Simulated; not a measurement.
# AcCl3 (P6_3/m): the host for defect calculations

Aim: the runs on the perfect crystal AcCl3 (P6_3/m) that a defect calculation needs first.

Program: an electronic-structure code. Level of theory: plane-wave PAW DFT, r2SCAN; relaxation of the host's cell and atoms, in the first sound run; inputs show where later runs differ. Results are calculated unless marked as measured.

### 1. Starting point

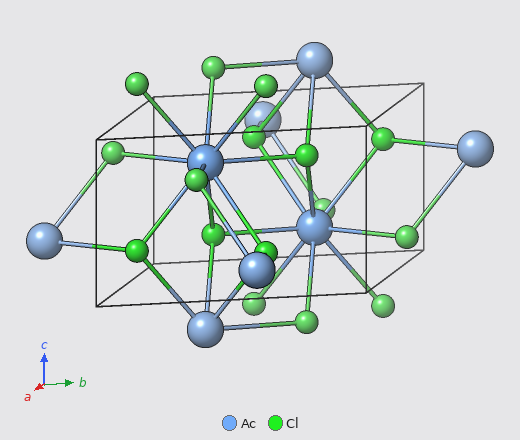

The starting structure, seen slightly off an axis (actinium blue, chlorine green). Some periodic images of atoms are drawn too.

### 2. Host cell relaxation

Lattice and positions are set free, within the symmetry that the program keeps.

File cell/input.yaml:

```yaml
crystal:
  lattice:
    - [7.6956355, 0.0, 0.0]
    - [-3.8478178, 6.6646159, 0.0]
    - [0.0, 0.0, 4.569003]
  atoms:
    - { symbol: Ac, position: [0.66666667, 0.33333333, 0.75] }
    - { symbol: Ac, position: [0.33333333, 0.66666667, 0.25] }
    - { symbol: Cl, position: [0.61040588, 0.69620808, 0.75] }
    - { symbol: Cl, position: [0.9141978, 0.61040588, 0.25] }
    - { symbol: Cl, position: [0.38959412, 0.30379192, 0.25] }
    - { symbol: Cl, position: [0.0858022, 0.38959412, 0.75] }
    - { symbol: Cl, position: [0.30379192, 0.9141978, 0.75] }
    - { symbol: Cl, position: [0.69620808, 0.0858022, 0.25] }
basis:
  ecutwfc: 500
  xc_grid: 2
hamiltonian:
  xc: r2scan
kpoints:
  mp_grid: { grid: [4, 4, 6] }
scf:
  occupations: { method: fixed }
  max_iter: 100
relax:
  f_tol: 0.005
  max_steps: 60
  cell: {}
output:
  forces: true
  stress: true
checkpoint:
  write: "../cell.run"
  compress: false
  write_wavefunctions: false
  write_every: 100000
```

Launch:

```bash
$ dft run input.yaml --threads 4 --pin off --max-ram 7536MiB --backend cpu --events-out ev --progress --plain --runs-dir out
```

Numbers of over 12 decimals in the logs are rounded to 6 here.

The log of the run:

```text
[... repeated set-up lines and file paths are left out, and long positions are rounded to six places ...]
Warning: basis.ecutwfc = 500 eV is below the records' recommended 590 eV, and the density's cutoff is lower with it unless basis.ecutrho_ratio is high enough to keep the records' density cutoff: compare with a run at a higher cutoff
Engine: dft, aarch64-unknown-linux-gnu
Pseudopotentials: kind: paw
Pseudopotential: Ac, paw, valence charge 21, recommended cutoff 590 eV (normal), Ac.paw
Pseudopotential: Cl, paw, valence charge 7, recommended cutoff 500 eV (meta_gga), Cl.paw
Functional definition: r2SCAN
  parameter k0 = 0.174
  parameter k1 = 0.065
  parameter a1 = 4.9479
  exchange = r2scan_x(k0 = k0, k1 = k1, a1 = a1)
  correlation = r2scan_c
Crystal: 8 atoms, lattice volume = 234.337 Å³
Basis set: ecut = 500 eV, 5963 PW (Γ), exchange–correlation on 128×128×80 points (8 copies of the dense FFT grid, shifted against one another)
Bands: 51, of which v1, the nominal top of the filled ones, is band 42 counted from 1 (41 counted from 0)
Symmetry: 12 space group operations
Space group: P63/m (ITA 176), of the structure as read, at distance tolerance 6.2e-5 Å
k-points: 16 of 96
Non-local potential: Ac, projectors of the file, l = 0: 3, l = 1: 3, l = 2: 3, l = 3: 3
Non-local potential: Cl, projectors of the file, l = 0: 2, l = 1: 2, l = 2: 2
PAW form: soft (Blöchl's): semilocal exchange-correlation on the pseudo side does not see the compensation charge
PAW frozen core: Ac, regenerated for the run's functional (the file was generated under x = pbe(κ = 0.804, μ = 0.219515), c = pbe(β = 0.066725))
PAW frozen core: Cl, regenerated for the run's functional (the file was generated under x = pbe(κ = 0.804, μ = 0.219515), c = pbe(β = 0.066725))
PAW one-centre angular grid: Ac, 590 points (default); XC on 224 Gauss nodes
PAW one-centre angular grid: Cl, 302 points (default); XC on 160 Gauss nodes
Initial density: superposition of atomic densities (chi_scale 0.1, normalization cell, long waves kept (reshape's long-wave potential 0.08 eV rms))
Initial wavefunctions: pseudopotential atomic-orbital guess
Functional: x = r2scan, c = r2scan; τ floored in thin density (d = 2e-4 eV/Å³)
SCF iter   1: F=—  HF=-38615.598372 eV  |F-HF|=—  |Δ(HF+E_count)|=         —  Δρ=5.76e-2  dr2=2.01e1  dr2_τ=2.27e-1  ethr=3.10e-3  ⟨swp⟩=11.8  Hψ=4625  notcnv=0  defer=120
preconditioner: auto → Resta (q_TF=auto, 2.299 Å⁻¹)  ε∞=3.9  [insulator: Δε(μ)=3.397 eV  Ē_g=11.001 eV  n_scr=44 (ndim 8)  ℏωp=18.8 eV  f_vac=0.095  ε∞_Penn≈3.9]
SCF iter   2: F=—  HF=-38610.345620 eV  |F-HF|=—  |Δ(HF+E_count)|=    5.25e0  Δρ=1.86e-2  dr2=2.16e0  dr2_τ=1.49e-1  ethr=3.10e-3  ⟨swp⟩=8.8  Hψ=3044  notcnv=0  defer=94
SCF iter   3: F=—  HF=-38609.708585 eV  |F-HF|=—  |Δ(HF+E_count)|=   6.37e-1  Δρ=7.24e-3  dr2=2.62e-1  dr2_τ=9.55e-3  ethr=2.58e-3  ⟨swp⟩=5.9  Hψ=1804  notcnv=0  defer=85
automatic band count: iteration 3 solves 50 bands in place of 51: the levels show a gap, and the empty bands left out lie too high to hold charge; the band table lists the bands solved (type scf.n_extra_bands for more)
SCF iter   4: F=—  HF=-38609.651583 eV  |F-HF|=—  |Δ(HF+E_count)|=   5.70e-2  Δρ=1.69e-3  dr2=1.07e-2  dr2_τ=9.28e-4  ethr=3.12e-4  ⟨swp⟩=4.9  Hψ=1585  notcnv=0  defer=91
SCF iter   5: F=—  HF=-38609.655130 eV  |F-HF|=—  |Δ(HF+E_count)|=   3.55e-3  Δρ=4.65e-4  dr2=1.06e-3  dr2_τ=2.31e-5  ethr=1.28e-5  ⟨swp⟩=3.5  Hψ=1214  notcnv=0  defer=79
automatic band count: iteration 5 solves 49 bands in place of 50: the levels show a gap, and the empty bands left out lie too high to hold charge; the band table lists the bands solved (type scf.n_extra_bands for more)
SCF iter   6: F=—  HF=-38609.656150 eV  |F-HF|=—  |Δ(HF+E_count)|=   1.02e-3  Δρ=1.31e-4  dr2=9.04e-5  dr2_τ=3.20e-6  ethr=1.27e-6  ⟨swp⟩=3.2  Hψ=1238  notcnv=0  defer=78
SCF iter   7: F=—  HF=-38609.656003 eV  |F-HF|=—  |Δ(HF+E_count)|=   1.47e-4  Δρ=3.55e-5  dr2=8.02e-6  dr2_τ=2.49e-7  ethr=1.08e-7  ⟨swp⟩=2.0  Hψ=1079  notcnv=0  defer=75
SCF iter   8: F=—  HF=-38609.656011 eV  |F-HF|=—  |Δ(HF+E_count)|=   7.52e-6  Δρ=1.13e-5  dr2=3.43e-7  dr2_τ=1.93e-8  ethr=9.55e-9  ⟨swp⟩=2.0  Hψ=1074  notcnv=0  defer=75
SCF iter   9: F=-38609.656011 eV  HF=-38609.656011 eV  |F-HF|=1.65e-8  |Δ(HF+E_count)|=   4.51e-7  Δρ=3.43e-6  dr2=4.12e-8  dr2_τ=1.03e-9  ethr=1.19e-10  ⟨swp⟩=5.6  Hψ=3333  notcnv=0
SCF 1 converged in 9 iterations: F = -38609.656011 eV  dr2 = 4.12e-8
  greatest PAW one-centre occupation: 0.994 electrons in one spin orbital (limit 2), on the Ac atom at site 1 (counted from 0), in its partial waves of l = 2
relax step   1: F+E_penalty+E_count = -38609.65601116 eV  Δ(F+E_penalty+E_count) = +0.000e0 eV  max|allowed force component| = 1.633e-2 eV/Å  Δτ_max = 0.0000 Å  P = +0.096 GPa  Ω = 234.337 Å³  (9 SCF iters, dr2 threshold 1.00e-7 eV, accepted)
[... the SCF cycles and remarks between the steps are left out from here to the last step ...]
relax step   2: F+E_penalty+E_count = -38609.65618738 eV  Δ(F+E_penalty+E_count) = -1.762e-4 eV  max|allowed force component| = 5.850e-3 eV/Å  Δτ_max = 0.0048 Å  P = -0.035 GPa  Ω = 235.104 Å³  energy of the carried Pulay correction = -1.909e-4 eV  (6 SCF iters, dr2 threshold 3.14e-8 eV, accepted)
relax step   3: F+E_penalty+E_count = -38609.65627453 eV  Δ(F+E_penalty+E_count) = -8.716e-5 eV  max|allowed force component| = 1.103e-3 eV/Å  Δτ_max = 0.0012 Å  P = +0.001 GPa  Ω = 235.030 Å³  energy of the carried Pulay correction = -1.725e-4 eV  (4 SCF iters, dr2 threshold 1.29e-8 eV, accepted)
Initial wavefunctions: pseudopotential atomic-orbital guess (no wavefunctions were taken with the density)
iter 1 solved again at ethr=2.56e-7 eV; its pass at ethr=3.10e-3 eV (dr2=2.15e-4 eV) is discarded
SCF iter   1: F=—  HF=-38609.623919 eV  |F-HF|=—  |Δ(HF+E_count)|=         —  Δρ=7.49e-4  dr2=4.42e-5  dr2_τ=4.42e-7  ethr=2.56e-7  ⟨swp⟩=4.7  Hψ=5581  notcnv=0  defer=107
SCF iter   2: F=—  HF=-38609.646594 eV  |F-HF|=—  |Δ(HF+E_count)|=   2.27e-2  Δρ=3.76e-4  dr2=8.78e-6  dr2_τ=1.85e-4  ethr=5.27e-8  ⟨swp⟩=3.0  Hψ=1571  notcnv=0  defer=107
SCF iter   3: F=—  HF=-38609.656600 eV  |F-HF|=—  |Δ(HF+E_count)|=   1.00e-2  Δρ=7.88e-5  dr2=5.30e-6  dr2_τ=7.14e-6  ethr=1.04e-8  ⟨swp⟩=3.2  Hψ=1601  notcnv=0  defer=107
SCF iter   4: F=—  HF=-38609.656424 eV  |F-HF|=—  |Δ(HF+E_count)|=   1.76e-4  Δρ=2.32e-5  dr2=2.24e-6  dr2_τ=4.35e-7  ethr=6.31e-9  ⟨swp⟩=2.2  Hψ=1139  notcnv=0  defer=105
SCF iter   5: F=—  HF=-38609.656422 eV  |F-HF|=—  |Δ(HF+E_count)|=   1.90e-6  Δρ=6.93e-6  dr2=5.68e-7  dr2_τ=1.35e-8  ethr=2.67e-9  ⟨swp⟩=2.0  Hψ=1048  notcnv=0  defer=105
SCF iter   6: F=—  HF=-38609.656422 eV  |F-HF|=—  |Δ(HF+E_count)|=  7.71e-10  Δρ=2.50e-6  dr2=6.69e-8  dr2_τ=5.02e-10  ethr=6.76e-10  ⟨swp⟩=2.0  Hψ=1073  notcnv=0  defer=105
SCF iter   7: F=—  HF=-38609.656422 eV  |F-HF|=—  |Δ(HF+E_count)|=   3.23e-8  Δρ=2.95e-7  dr2=2.21e-10  dr2_τ=3.23e-11  ethr=7.97e-11  ⟨swp⟩=2.0  Hψ=1199  notcnv=0  defer=105
SCF iter   8: F=-38609.656422 eV  HF=-38609.656422 eV  |F-HF|=1.02e-10  |Δ(HF+E_count)|=  1.75e-10  Δρ=8.78e-8  dr2=3.53e-11  dr2_τ=4.44e-13  ethr=1.00e-12  ⟨swp⟩=5.7  Hψ=3255  notcnv=0
SCF 4 converged in 8 iterations: F = -38609.656422 eV  dr2 = 3.53e-11
relax step   4: F+E_penalty+E_count = -38609.65642233 eV  Δ(F+E_penalty+E_count) = -1.478e-4 eV  max|allowed force component| = 1.098e-3 eV/Å  Δτ_max = 0.0000 Å  P = +0.002 GPa  Ω = 235.030 Å³  stress off target by 1.49e-2 GPa  SCF on the basis re-selected at this cell (its energy is not comparable with the rows above)  (8 SCF iters)
basis re-selected at this cell: Δ(F+E_penalty+E_count) = -1.478e-4 eV, ΔP = +0.001 GPa vs the last step (what re-selecting the basis moved, of the pressure what is left beyond the Pulay correction that the steps carried, after the strain that the cell walked [...]
SCF converged after 8 iterations
Free energy (F): -38609.656422 eV
Harris-Foulkes:  -38609.656422 eV  (|F-HF|=1.02e-10)
Internal energy: -38609.656422 eV  (E = F + TS)
E sigma→0 (E₀):  -38609.656422 eV
Fermi energy:    4.100579 eV
--- Per-component energies (eV) ---
  E_band       = -1623.776236
  E_kinetic    = 1757.531772
  E_local      = -10002.396408  (includes V_loc(G=0)·N_el)
  E_nonlocal   = 1425.160203
  E_hartree    = 3644.255018
  E_xc         = -1836.276046
  E_vxc        = -1311.507378  (∫ρ·V_xc dr)
  E_paw        = -27345.039256  (= ΣΔE_a)
  E_vpaw       = -854.754639  (= ΣTr[D̂ρ^β])
  E_aug_tail   = 0.032857  (compensation charges beyond the density's cutoff)
  E_vtau       = 73.647364  (kinetic-family band-sum trace: ∫τ·v_τ [+ j·A + Jᵃ·Aᵃ] dr)
  E_ewald      = -6252.756114
  E_core_change = -0.168449  (= ΣΔE_core)
  E_smearing   = -0.000000  (= −TS)
  E_closure    = 0.000000  (closes the sum)
  Σ components = -38609.656422   (vs F -38609.656422, Δ=0.00e0)
--- Forces (eV/Å), atoms counted from 1 ---
  atom   1  Ac     0.00000000     0.00000000     0.00000000
  atom   2  Ac    -0.00000000    -0.00000000     0.00000000
  atom   3  Cl     0.00041249    -0.00103010     0.00000000
  atom   4  Cl     0.00109834    -0.00015783     0.00000000
  atom   5  Cl    -0.00041249     0.00103010     0.00000000
  atom   6  Cl    -0.00109834     0.00015783     0.00000000
  atom   7  Cl     0.00068585     0.00087228     0.00000000
  atom   8  Cl    -0.00068585    -0.00087228     0.00000000
  max |Σ_I F_I| component: 7.59e-19 eV/Å
--- Stress (GPa, compression-positive) ---
        0.010125       0.000000      -0.000000
       -0.000000       0.010125       0.000000
       -0.000000       0.000000      -0.014869
  P = ⅓ Tr σ = 0.0018 GPa (0.018 kbar)
--- Relaxed structure (3 steps of the walk, 3 accepted, 1 SCFs on fresh bases) ---
  F+E_penalty+E_count = -38609.65642233 eV   max|allowed force component| = 1.098e-3 eV/Å   (the final SCF, on the basis selected at the relaxed cell)
  cell:  # Å, volume = 235.0300 Å³
    - [7.707026, 2.8910239246303002e-8, 0]
    - [-3.853513, 6.674480, 0]
    - [0, 0, 4.568977]
  atoms:
    - { symbol: Ac, position: [0.666667, 0.333333, 0.750000] }
    - { symbol: Ac, position: [0.333333, 0.666667, 0.250000] }
    - { symbol: Cl, position: [0.609822, 0.696211, 0.750000] }
    - { symbol: Cl, position: [0.913611, 0.609822, 0.250000] }
    - { symbol: Cl, position: [0.390178, 0.303789, 0.250000] }
    - { symbol: Cl, position: [0.086389, 0.390178, 0.750000] }
    - { symbol: Cl, position: [0.303789, 0.913611, 0.750000] }
    - { symbol: Cl, position: [0.696211, 0.086389, 0.250000] }
```

Elapsed: 29 s, on 4 threads of Arm Neoverse V1, shared host; peak memory 1.2 GiB; 1.9 min of CPU time.

Step by step:

```tsv
step	energy less that of the first step (eV)	largest force component (eV/Å)	pressure (GPa)	volume (Å³)
1	0.0000	0.0163	0.10	234.34
2	-0.0002	0.0059	-0.04	235.10
3	-0.0003	0.0011	0.00	235.03
4*	-0.0004	0.0011	0.00	235.03
```

Relaxation steps marked * repeat the geometry before them on a plane-wave basis chosen anew for their cell, so energy and pressure can jump there.

Forces are held to the 12 operations that the run works with; a distortion that breaks them can't arise in this run.

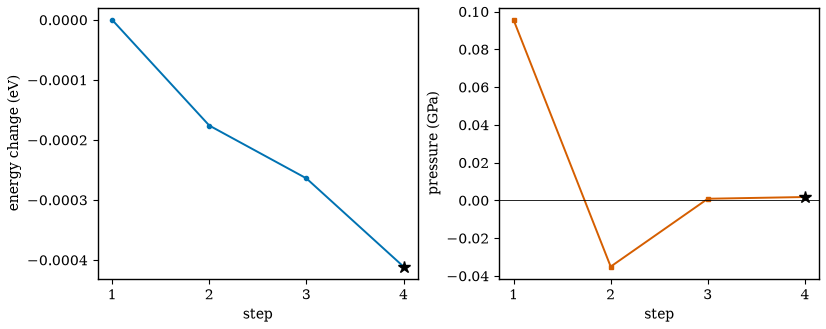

Energy and pressure along the relaxation. Stars mark steps on a basis chosen anew.

```tsv
conventional cell, symmetrised	before	after	change
a (Å)	7.696	7.707	+0.1 %
b (Å)	7.696	7.707	+0.1 %
c (Å)	4.569	4.569	-0.0 %
volume (Å³/atom)	29.29	29.38	+0.3 %
```

This step gave:

| Property | Result |
| --- | --- |
| pressure | 0.001794 GPa |

### 3. Primitive cell on a dense mesh

A dense mesh gives the host's converged energy, against which the supercell's sampling is tested.

This step: plane-wave PAW DFT, r2SCAN; single point of the host's primitive cell on a dense mesh.

File dense/input.yaml:

```yaml
crystal:
  lattice:
    - [7.7070255122, 2.89e-08, 0.0]
    - [-3.8535127811, 6.6744798667, 0.0]
    - [0.0, 0.0, 4.5689772331]
  atoms:
    - { symbol: Ac, position: [0.6666666667, 0.3333333333, 0.75] }
    - { symbol: Ac, position: [0.3333333333, 0.6666666667, 0.25] }
    - { symbol: Cl, position: [0.6098216232, 0.6962109981, 0.75] }
    - { symbol: Cl, position: [0.9136106251, 0.6098216232, 0.25] }
    - { symbol: Cl, position: [0.3901783768, 0.3037890019, 0.25] }
    - { symbol: Cl, position: [0.0863893749, 0.3901783768, 0.75] }
    - { symbol: Cl, position: [0.3037890019, 0.9136106251, 0.75] }
    - { symbol: Cl, position: [0.6962109981, 0.0863893749, 0.25] }
basis:
  ecutwfc: 500
  xc_grid: 2
hamiltonian:
  xc: r2scan
kpoints:
  mp_grid: { grid: [4, 4, 6] }
scf:
  occupations: { method: fermi_dirac, width: 0.01 }
  max_iter: 80
```

The log of the run:

```text
[...]
Crystal: 8 atoms, lattice volume = 235.030 Å³
Basis set: ecut = 500 eV, 5975 PW (Γ), exchange–correlation on 128×128×80 points (8 copies of the dense FFT grid, shifted against one another)
Bands: 50, of which v1, the nominal top of the filled ones, is band 42 counted from 1 (41 counted from 0)
Symmetry: 12 space group operations
[...]
k-points: 16 of 96
[...]
SCF iter   1: F=—  HF=-38615.580903 eV  |F-HF|=—  |Δ(HF+E_count)|=         —  Δρ=5.74e-2  dr2=2.00e1  dr2_τ=2.25e-1  ethr=3.10e-3  ⟨swp⟩=20.6  Hψ=6060  notcnv=0
[...]
SCF iter   9: F=-38609.656422 eV  HF=-38609.656422 eV  |F-HF|=1.92e-8  |Δ(HF+E_count)|=   1.22e-6  Δρ=2.83e-6  dr2=2.28e-8  dr2_τ=1.23e-9  ethr=2.80e-10  ⟨swp⟩=3.1  Hψ=1987  notcnv=0
SCF 1 converged in 9 iterations: F = -38609.656422 eV  dr2 = 2.28e-8
[...]
SCF converged after 9 iterations
Free energy (F): -38609.656422 eV
[...]
Internal energy: -38609.656422 eV  (E = F + TS)
E sigma→0 (E₀):  -38609.656422 eV
Fermi energy:    6.914869 eV
[...]
```

It took 9.4 s on 4 threads; peak memory 1.1 GiB.

Reading the cycles: dr2 is the Hartree energy of the density residual (eV), the measure of convergence; HF is the Harris–Foulkes estimate of the energy, which meets the free energy F at convergence.

### 4. Self-consistent run

This step: plane-wave PAW DFT, r2SCAN; single point of the defect-free supercell, a test of its k-points.

System of this step: AcCl3 (P6_3/m). The cell holds 48 atoms: 12 Ac and 36 Cl. Its edges and angles: a = 13.349 Å, b = 13.349 Å, c = 9.138 Å, α = 90.0°, β = 90.0°, γ = 120.0°.

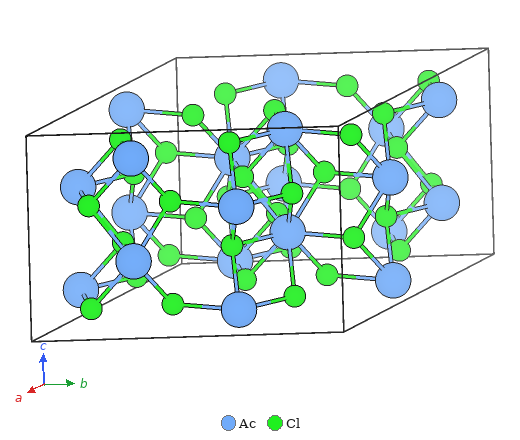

The cell of this step (actinium blue, chlorine green). Some periodic images of atoms are drawn too.

File pristine.sampling/input.yaml:

```yaml
crystal:
  lattice:
    - [11.5605382432, 6.6744799245, 0.0]
    - [-11.5605382933, 6.6744798378, 0.0]
    - [0.0, 0.0, 9.1379544663]
  atoms:
    - { symbol: Ac, position: [0.0, 0.3333333333, 0.375] }
    - { symbol: Ac, position: [0.3333333333, 0.0, 0.375] }
    - { symbol: Ac, position: [0.6666666667, 0.6666666666, 0.375] }
    - { symbol: Ac, position: [0.0, 0.6666666667, 0.125] }
    - { symbol: Ac, position: [0.3333333333, 0.3333333334, 0.125] }
    - { symbol: Ac, position: [0.6666666667, 0.0, 0.125] }
    - { symbol: Cl, position: [0.1020108737, 0.5942001244, 0.375] }
    - { symbol: Cl, position: [0.4353442071, 0.260866791, 0.375] }
    - { symbol: Cl, position: [0.7686775404, 0.9275334577, 0.375] }
    - { symbol: Cl, position: [0.1744774161, 0.4353442071, 0.125] }
    - { symbol: Cl, position: [0.5078107495, 0.1020108737, 0.125] }
    - { symbol: Cl, position: [0.8411440828, 0.7686775404, 0.125] }
    - { symbol: Cl, position: [0.2313224596, 0.0724665423, 0.125] }
    - { symbol: Cl, position: [0.5646557929, 0.739133209, 0.125] }
    - { symbol: Cl, position: [0.8979891263, 0.4057998756, 0.125] }
    - { symbol: Cl, position: [0.1588559172, 0.2313224596, 0.375] }
    - { symbol: Cl, position: [0.4921892505, 0.8979891263, 0.375] }
    - { symbol: Cl, position: [0.8255225839, 0.5646557929, 0.375] }
    - { symbol: Cl, position: [0.0724665423, 0.8411440828, 0.375] }
    - { symbol: Cl, position: [0.4057998756, 0.5078107495, 0.375] }
    - { symbol: Cl, position: [0.739133209, 0.1744774161, 0.375] }
    - { symbol: Cl, position: [0.260866791, 0.8255225839, 0.125] }
    - { symbol: Cl, position: [0.5942001244, 0.4921892505, 0.125] }
    - { symbol: Cl, position: [0.9275334577, 0.1588559172, 0.125] }
    - { symbol: Ac, position: [0.0, 0.3333333333, 0.875] }
    - { symbol: Ac, position: [0.3333333333, 0.0, 0.875] }
    - { symbol: Ac, position: [0.6666666667, 0.6666666666, 0.875] }
    - { symbol: Ac, position: [0.0, 0.6666666667, 0.625] }
    - { symbol: Ac, position: [0.3333333333, 0.3333333334, 0.625] }
    - { symbol: Ac, position: [0.6666666667, 0.0, 0.625] }
    - { symbol: Cl, position: [0.1020108737, 0.5942001244, 0.875] }
    - { symbol: Cl, position: [0.4353442071, 0.260866791, 0.875] }
    - { symbol: Cl, position: [0.7686775404, 0.9275334577, 0.875] }
    - { symbol: Cl, position: [0.1744774161, 0.4353442071, 0.625] }
    - { symbol: Cl, position: [0.5078107495, 0.1020108737, 0.625] }
    - { symbol: Cl, position: [0.8411440828, 0.7686775404, 0.625] }
    - { symbol: Cl, position: [0.2313224596, 0.0724665423, 0.625] }
    - { symbol: Cl, position: [0.5646557929, 0.739133209, 0.625] }
    - { symbol: Cl, position: [0.8979891263, 0.4057998756, 0.625] }
    - { symbol: Cl, position: [0.1588559172, 0.2313224596, 0.875] }
    - { symbol: Cl, position: [0.4921892505, 0.8979891263, 0.875] }
    - { symbol: Cl, position: [0.8255225839, 0.5646557929, 0.875] }
    - { symbol: Cl, position: [0.0724665423, 0.8411440828, 0.875] }
    - { symbol: Cl, position: [0.4057998756, 0.5078107495, 0.875] }
    - { symbol: Cl, position: [0.739133209, 0.1744774161, 0.875] }
    - { symbol: Cl, position: [0.260866791, 0.8255225839, 0.625] }
    - { symbol: Cl, position: [0.5942001244, 0.4921892505, 0.625] }
    - { symbol: Cl, position: [0.9275334577, 0.1588559172, 0.625] }
basis:
  ecutwfc: 500
  xc_grid: 2
hamiltonian:
  xc: r2scan
kpoints:
  mp_grid: { grid: [1, 1, 1], shift: [0.25, 0.25, 0.25] }
scf:
  occupations: { method: fermi_dirac, width: 0.01 }
  max_iter: 80
```

The log of the run:

```text
[...]
Crystal: 48 atoms, lattice volume = 1410.180 Å³
Basis set: ecut = 500 eV, 35895 PW (Γ), exchange–correlation on 240×240×150 points (8 copies of the dense FFT grid, shifted against one another)
Bands: 300, of which v1, the nominal top of the filled ones, is band 252 counted from 1 (251 counted from 0)
Symmetry: 12 space group operations
k-points: 1
[...]
SCF iter   1: F=—  HF=-231693.469826 eV  |F-HF|=—  |Δ(HF+E_count)|=         —  Δρ=5.74e-2  dr2=1.20e2  dr2_τ=1.35e0  ethr=3.10e-3  ⟨swp⟩=20.0  Hψ=2405  notcnv=0
[...]
SCF iter   9: F=-231657.935803 eV  HF=-231657.935803 eV  |F-HF|=2.47e-8  |Δ(HF+E_count)|=   8.86e-6  Δρ=5.50e-6  dr2=4.16e-7  dr2_τ=1.68e-8  ethr=1.98e-10  ⟨swp⟩=2.0  Hψ=848  notcnv=0
SCF 1 converged in 9 iterations: F = -231657.935803 eV  dr2 = 4.16e-7
[...]
SCF converged after 9 iterations
Free energy (F): -231657.935803 eV
[...]
Internal energy: -231657.935803 eV  (E = F + TS)
E sigma→0 (E₀):  -231657.935803 eV
Fermi energy:    7.025998 eV
[...]
```

It took 38 s on 4 threads; peak memory 4.9 GiB.

Numbers from this step:

```yaml
energy_over_dense_mesh: 5.69e-5 eV/atom
```

(Part 1 of 3 ends here.)

[Logs are printed without paths, hosts, clocks, repeated set-up lines and the standing remarks that a program may print on its own settings, such as how far it seeks lower states.]

[Hosts, paths, dates, database ids (printed as entryN), source tags and the programs' standing remarks are cut or masked in the printed files.]

[Runs of the host that timed out are not shown.]

[For some hosts the program warned that the k-mesh of the response run may be too coarse for force constants and the static dielectric constant; such warnings are not always shown.]
